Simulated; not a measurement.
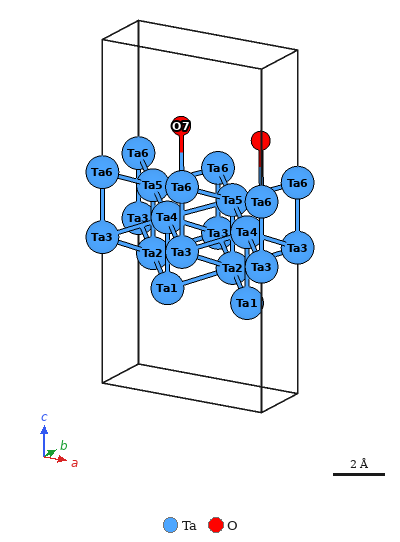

The input geometry (ball-and-stick view of the 2 × 1 repeat of the cell, with the vacuum cut short, seen slightly off an axis; atoms are numbered from 1 in the order of the input). An atom can appear more than once, as a periodic image. Near neighbours in the periodic cell (some may lie outside the picture): Ta has 4 Ta at 2.82 to 2.84 Å; Ta has 7 Ta at 2.59 to 2.84 Å; Ta has 1 O at 2.59 Å and 4 Ta at 2.59 to 2.81 Å; O has 1 Ta at 2.59 Å.

**Run report: Ta6O, single-point calculation (part 1 of 2)**

The run: single-point calculation of Ta6O (slab, 7 atoms in the cell). Method and program: DFT PBE+D3(BJ), scalar-relativistic, plane waves, PAW, PAW set soft_1, no spin polarisation.

The structure derives from an entry of the Crystallography Open Database. Figures and captions count atoms from 1; the log counts them from 0 in places.

### The input
```yaml
crystal:
  lattice:
    - [4.6456887172, 0.0, 0.0]
    - [-2.3228443586, 4.0232844472, 0.0]
    - [0.0, 0.0, 21.4864870149]
  atoms:
    - { symbol: Ta, position: [0.6666666667, 0.3333333333, 0.1861635174] }
    - { symbol: Ta, position: [0.3333333333, 0.6666666667, 0.2302981048] }
    - { symbol: Ta, position: [0.0, 0.0, 0.2744326921] }
    - { symbol: Ta, position: [0.6666666667, 0.3333333333, 0.3174996272] }
    - { symbol: Ta, position: [0.3333333333, 0.6666666667, 0.3562984635] }
    - { symbol: Ta, position: [0.0, 0.0, 0.3949685683] }
    - { symbol: O, position: [0.8888888889, 0.2222222222, 0.4973585029] }
basis:
  ecutwfc: 420
kpoints:
  mp_grid: { grid: [6, 6, 1] }
hamiltonian:
  xc: pbe
  pseudopotentials: { kind: paw, paw: { folder: soft_1 } }
  dispersion: d3bj
scf:
  occupations: { method: gaussian, width: 0.1 }
output:
  forces: true
  eigenvalues: true
  write_density: true
  write_potential: true
  elf: true
  volumetric_format: npy
efield:
  axis: 3
  dipole_correction: true
  ramp_width: 0.04
```

Launch command:
```bash
dft run input.yaml --threads 1 --pin off --max-ram 3072MiB --backend cpu --events-out ev --progress --plain --runs-dir out
```

### What the program printed
```
Engine: dft, aarch64-unknown-linux-gnu
Pseudopotentials: kind: paw
Pseudopotential: Ta, paw, valence charge 13, recommended cutoff 420 eV (normal), [file]
Pseudopotential: O, paw, valence charge 6, recommended cutoff 420 eV (normal), [file]
Functional definition: PBE
  parameter kappa = 0.804
  parameter beta = 0.06672455060314922
  exchange = pbe_x(kappa = kappa, mu = beta*pi^2/3)
  correlation = pbe_c(beta = beta)
Crystal: 7 atoms, lattice volume = 401.602 Å³
Basis set: ecut = 420 eV, 7925 PW (Γ), exchange–correlation on 64×64×288 points (8 copies of the dense FFT grid, shifted against one another)
Bands: 51, of which v1, the nominal top of the filled ones, is band 42 counted from 1 (41 counted from 0)
Symmetry: 1 space group operations
Space group: P1 (ITA 1), of the structure as read, at distance tolerance 7.4e-5 Å
k-points: 20 of 36 (time reversal used)
Non-local potential: Ta, projectors of the file, l = 0: 3, l = 1: 2, l = 2: 2, l = 3: 1
Non-local potential: O, projectors of the file, l = 0: 2, l = 1: 2, l = 2: 1
PAW form: soft (Blöchl's): semilocal exchange-correlation on the pseudo side does not see the compensation charge
PAW one-centre angular grid: Ta, 590 points (default); XC on 64 Gauss nodes
PAW one-centre angular grid: O, 110 points (default); XC on 64 Gauss nodes
Initial density: superposition of atomic densities (neutral atoms: chi_scale 0, normalization atom)
Initial wavefunctions: pseudopotential atomic-orbital guess
Functional: x = pbe(κ = 0.804, μ = 0.2195149727645171), c = pbe(β = 0.06672455060314922)
SCF iter   1: F=—  HF=-60166.703297 eV  |F-HF|=—  |Δ(HF+E_count)|=         —  Δρ=6.55e-2  dr2=7.76e1  ethr=3.10e-3  p=0.000 e·Å  D=7.85e-7 V/Å  ΔV_dip=-0.00 eV  dr2_dipole=2.45e1  V_vac-E_F(+/−)=7.32/7.32 eV  ⟨swp⟩=9.6  Hψ=5190  notcnv=0
efield: sawtooth ramp at fractional position 0.8218 (placed from the atoms, in the widest stretch of the axis that holds none; the zero of the levels goes with the place), width 0.0400; the density the first Hamiltonian is built on has a dipole p = 0.000 e·Å; the dipole correction subtracts the counter field D = 7.85e-7 V/Å, which shifts the + side's vacuum level by -0.00 eV against the − side's; the planar-averaged density in the ramp window peaks in size at 1.5e-6 e/Å³
preconditioner: auto → LDOS  [metal: Δε(μ)=0.060 eV  Ē_g=4.962 eV  σ=0.100 eV  W_gap=0.31  n_scr=68 (ndim 8)  ℏωp=11.1 eV  f_vac=0.579  D(μ)=9.18/eV (n_scr^D=66)  β→1.0]
SCF iter   2: F=—  HF=-60187.754436 eV  |F-HF|=—  |Δ(HF+E_count)|=    2.11e1  Δρ=1.57e-1  dr2=4.43e2  ethr=3.10e-3  p=-1.134 e·Å  D=-5.11e-1 V/Å  ΔV_dip=10.98 eV  dr2_dipole=2.05e2  V_vac-E_F(+/−)=11.65/0.67 eV  ⟨swp⟩=9.2  Hψ=3737  notcnv=0  defer=58  recentre
SCF iter   3: F=—  HF=-60162.922252 eV  |F-HF|=—  |Δ(HF+E_count)|=    2.48e1  Δρ=5.26e-2  dr2=3.85e1  ethr=3.10e-3  p=-0.015 e·Å  D=-6.70e-3 V/Å  ΔV_dip=0.14 eV  dr2_dipole=1.50e1  V_vac-E_F(+/−)=6.30/6.16 eV  ⟨swp⟩=5.5  Hψ=3067  notcnv=0  defer=63
SCF iter   4: F=—  HF=-60159.340299 eV  |F-HF|=—  |Δ(HF+E_count)|=    3.58e0  Δρ=1.72e-2  dr2=6.37e0  ethr=3.10e-3  p=-0.258 e·Å  D=-1.16e-1 V/Å  ΔV_dip=2.50 eV  dr2_dipole=2.81e0  V_vac-E_F(+/−)=7.39/4.90 eV  ⟨swp⟩=5.2  Hψ=1911  notcnv=0  defer=55
SCF iter   5: F=—  HF=-60159.971444 eV  |F-HF|=—  |Δ(HF+E_count)|=   6.31e-1  Δρ=6.89e-2  dr2=6.81e1  ethr=3.10e-3  p=-0.474 e·Å  D=-2.14e-1 V/Å  ΔV_dip=4.59 eV  dr2_dipole=1.97e1  V_vac-E_F(+/−)=8.41/3.82 eV  ⟨swp⟩=4.1  Hψ=1476  notcnv=0  defer=42  recentre
SCF iter   6: F=—  HF=-60159.864271 eV  |F-HF|=—  |Δ(HF+E_count)|=   1.07e-1  Δρ=3.94e-2  dr2=1.83e1  ethr=3.10e-3  p=-0.373 e·Å  D=-1.68e-1 V/Å  ΔV_dip=3.61 eV  dr2_dipole=5.35e0  V_vac-E_F(+/−)=7.43/3.82 eV  ⟨swp⟩=3.2  Hψ=1564  notcnv=0  defer=42
SCF iter   7: F=—  HF=-60159.212274 eV  |F-HF|=—  |Δ(HF+E_count)|=   6.52e-1  Δρ=2.37e-2  dr2=7.78e0  ethr=3.10e-3  p=-0.422 e·Å  D=-1.90e-1 V/Å  ΔV_dip=4.09 eV  dr2_dipole=2.44e0  V_vac-E_F(+/−)=7.90/3.81 eV  ⟨swp⟩=2.2  Hψ=1296  notcnv=0  defer=39
SCF iter   8: F=—  HF=-60159.043216 eV  |F-HF|=—  |Δ(HF+E_count)|=   1.69e-1  Δρ=1.88e-2  dr2=4.53e0  ethr=3.10e-3  p=-0.497 e·Å  D=-2.24e-1 V/Å  ΔV_dip=4.81 eV  dr2_dipole=1.40e0  V_vac-E_F(+/−)=8.35/3.54 eV  ⟨swp⟩=1.6  Hψ=1025  notcnv=0  defer=39
SCF iter   9: F=—  HF=-60158.999951 eV  |F-HF|=—  |Δ(HF+E_count)|=   4.33e-2  Δρ=4.06e-3  dr2=7.53e-2  ethr=3.10e-3  p=-0.492 e·Å  D=-2.22e-1 V/Å  ΔV_dip=4.76 eV  dr2_dipole=7.55e-3  V_vac-E_F(+/−)=8.32/3.55 eV  ⟨swp⟩=1.1  Hψ=1173  notcnv=0  defer=39
SCF iter  10: F=—  HF=-60159.001782 eV  |F-HF|=—  |Δ(HF+E_count)|=   1.83e-3  Δρ=7.33e-3  dr2=7.38e-1  ethr=8.97e-5  p=-0.492 e·Å  D=-2.22e-1 V/Å  ΔV_dip=4.77 eV  dr2_dipole=2.58e-1  V_vac-E_F(+/−)=8.30/3.53 eV  ⟨swp⟩=2.0  Hψ=1260  notcnv=0  defer=39
SCF iter  11: F=—  HF=-60158.991775 eV  |F-HF|=—  |Δ(HF+E_count)|=   1.00e-2  Δρ=2.15e-3  dr2=5.24e-2  ethr=8.97e-5  p=-0.501 e·Å  D=-2.26e-1 V/Å  ΔV_dip=4.85 eV  dr2_dipole=1.83e-2  V_vac-E_F(+/−)=8.34/3.49 eV  ⟨swp⟩=1.2  Hψ=987  notcnv=0  defer=39
SCF iter  12: F=—  HF=-60158.991025 eV  |F-HF|=—  |Δ(HF+E_count)|=   7.49e-4  Δρ=2.68e-4  dr2=6.44e-4  ethr=6.24e-5  p=-0.505 e·Å  D=-2.28e-1 V/Å  ΔV_dip=4.89 eV  dr2_dipole=1.70e-4  V_vac-E_F(+/−)=8.36/3.47 eV  ⟨swp⟩=1.2  Hψ=991  notcnv=0  defer=39
SCF iter  13: F=—  HF=-60158.991024 eV  |F-HF|=—  |Δ(HF+E_count)|=   1.21e-6  Δρ=1.81e-4  dr2=4.04e-4  ethr=7.67e-7  p=-0.505 e·Å  D=-2.28e-1 V/Å  ΔV_dip=4.89 eV  dr2_dipole=1.13e-4  V_vac-E_F(+/−)=8.36/3.47 eV  ⟨swp⟩=2.1  Hψ=1381  notcnv=0  defer=39
SCF iter  14: F=—  HF=-60158.991035 eV  |F-HF|=—  |Δ(HF+E_count)|=   1.11e-5  Δρ=7.32e-5  dr2=1.08e-5  ethr=4.81e-7  p=-0.505 e·Å  D=-2.28e-1 V/Å  ΔV_dip=4.89 eV  dr2_dipole=9.16e-8  V_vac-E_F(+/−)=8.36/3.47 eV  ⟨swp⟩=1.3  Hψ=1013  notcnv=0  defer=39
SCF iter  15: F=—  HF=-60158.991401 eV  |F-HF|=—  |Δ(HF+E_count)|=   3.66e-4  Δρ=3.70e-5  dr2=9.10e-6  ethr=1.29e-8  p=-0.505 e·Å  D=-2.28e-1 V/Å  ΔV_dip=4.89 eV  dr2_dipole=1.42e-6  V_vac-E_F(+/−)=8.36/3.47 eV  ⟨swp⟩=3.0  Hψ=1415  notcnv=0  defer=40
SCF iter  16: F=—  HF=-60158.991402 eV  |F-HF|=—  |Δ(HF+E_count)|=   9.04e-7  Δρ=1.42e-5  dr2=8.03e-7  ethr=1.08e-8  p=-0.505 e·Å  D=-2.28e-1 V/Å  ΔV_dip=4.89 eV  dr2_dipole=3.22e-8  V_vac-E_F(+/−)=8.36/3.47 eV  ⟨swp⟩=1.4  Hψ=997  notcnv=0  defer=39
SCF iter  17: F=-60158.991402 eV  HF=-60158.991402 eV  |F-HF|=1.08e-7  |Δ(HF+E_count)|=   2.05e-7  Δρ=4.12e-6  dr2=6.49e-8  ethr=1.19e-10  p=-0.505 e·Å  D=-2.28e-1 V/Å  ΔV_dip=4.89 eV  dr2_dipole=5.58e-9  V_vac-E_F(+/−)=8.36/3.47 eV  ⟨swp⟩=29.1  Hψ=10877  notcnv=0
SCF 1 converged in 17 iterations: F = -60158.991402 eV  dr2 = 6.49e-8
  greatest PAW one-centre occupation: 0.999 electrons in one spin orbital (limit 2), on the Ta atom at site 3 (counted from 0), in its partial waves of l = 0
```

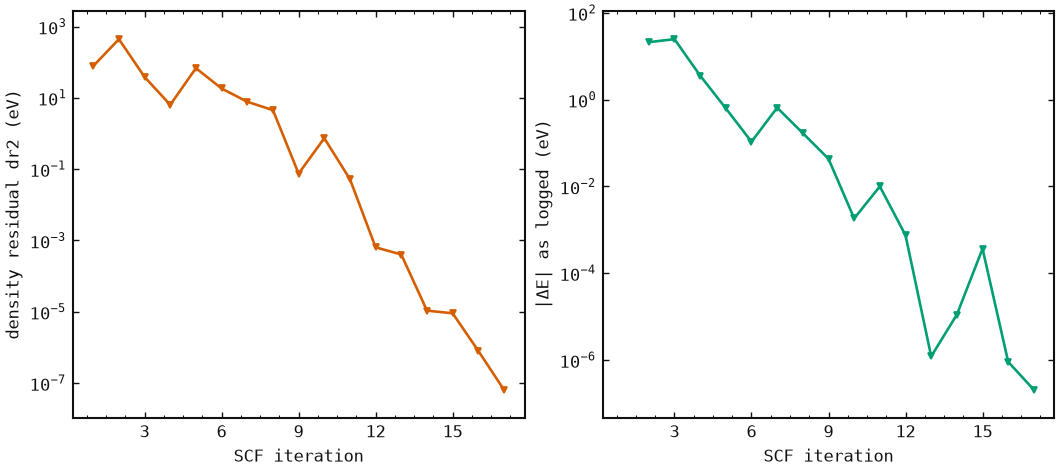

Convergence of the self-consistent field: density residual dr2 and size of the energy change against the SCF iteration. The residual falls unevenly and jumps up by a factor of two or more 3 times on the way down.

```
WARN: The output density's exchange-correlation potential varies sharply where the density is thin. Do not read a vacuum level from v_tot or v_xc, or from such a field of the output density. On a cell that repeats whose density bears no net charge and no dipole along the vacuum's axis use v_es (v_loc + v_h of the components); under efield.dipole_correction with no amplitude use v_es + v_field, which holds any external_charges[].barrier, or the levels of the report's work_function block, which leave it out; under a non-zero efield.amplitude the vacuum is tilted and has no level; on a cell that repeats and bears such a dipole with no correction it is tilted too, and efield.dipole_correction with no amplitude gives each side of its ramp a level where efield: is served; in a cell that repeats whose density bears a net charge (total_charge, or a fill off its count) it is curved and has none; of a slab under crystal.periodic whose density bears no net charge use v_es, which has a level on each side, short of where the two are joined; of another it falls or rises all the way out and has none; of a slab beside external_charges read slab_vacuum_level instead, which it has where they leave it neutral. The grid or the basis barely resolves most such structure, and the values can differ between equally converged runs; as a rule a tighter scf.convergence.dr2_threshold does not remove it. Where the density itself ripples (under the LDA too) a higher basis.ecutwfc lessens it. The files hold the spikes' plane waves up to the density's cutoff. Files: v_tot_of_output_density and the like, and their columns of v_z.tsv (output.write_potential); v_xc_of_output_density and the like, and their columns of v_comp_z.tsv (output.write_potential_components). Measured: with its Gaussian average of σ = 0.25 Å subtracted twice, the exchange-correlation potential is over 0.1 eV at 402 of the grid points where the equally averaged density (valence and model cores) is under 1e-3 e/Å³, and 0.401 eV at the most among them, at an averaged density of 9.8e-4 e/Å³. The input density's (outcome.potential() and, of a run that writes arrays, v_tot and v_xc) is over 0.1 eV, so measured, at 1227 points of its own thin density, 0.399 eV at the most. See output.write_potential in the manual, Limitations
SCF converged after 17 iterations
Free energy (F): -60158.991402 eV
Harris-Foulkes:  -60158.991402 eV  (|F-HF|=1.08e-7)
Internal energy: -60158.920187 eV  (E = F + TS)
E sigma→0 (E₀):  -60158.955794 eV
Entropy (-TS):   -0.071216 eV (-10.174 meV/atom)
Fermi energy:    0.954617 eV
Dipole field:    D = -0.227528 V/Å  (p = -0.504975 e·Å, saw-weighted, corrected)
Work function:   Φ+ = 8.3566 eV   Φ− = 3.4678 eV
Levels:          The Fermi level and band energies are counted from a zero that moves with the ramp; work functions are not
```

Run time: the PBE+D3(BJ) single point behind this (7 atoms in its input) took 93 s of wall time on one thread of Arm Neoverse V1, with a peak memory of 0.62 GiB. The host was shared with other jobs. The program was a development build.
